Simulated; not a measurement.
# Structure of CaZn₂P₂

CaZn₂P₂ in the trigonal space group P3̄m1, with a = 3.940 Å and c = 6.642 Å. Cell and atoms were relaxed with LDA.

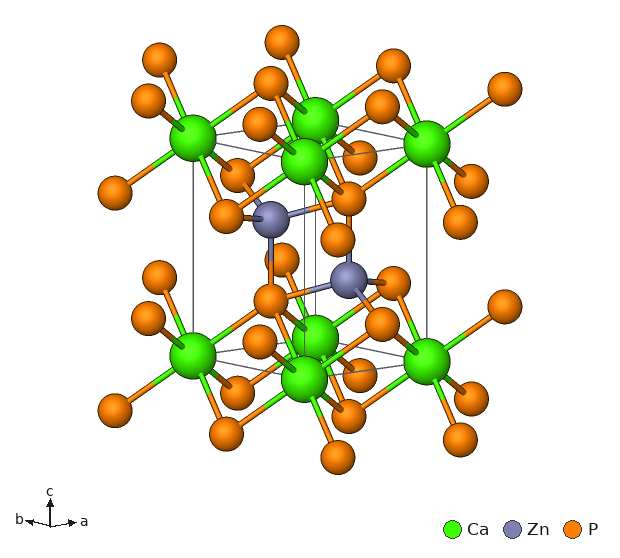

The frame is the conventional cell. Atoms beyond the cell are drawn where they complete the neighbours of those inside.

## Questions

1. By how many P atoms is Ca surrounded, and in which shape?
2. How many P atoms surround each Zn, and how are they arranged?

## Answers

1. Six P, at the corners of an octahedron, 2.86 Å away.
2. Four P, at the corners of a tetrahedron, 2.38–2.48 Å away.

The run says nothing on whether this crystal structure is the stable one.

The run (cell relaxation, LDA, CaZn2P2, 5 atoms, k-mesh 8×8×4, cutoff 420 eV) took 24 s on 1 thread of Arm Neoverse V2, shared host.
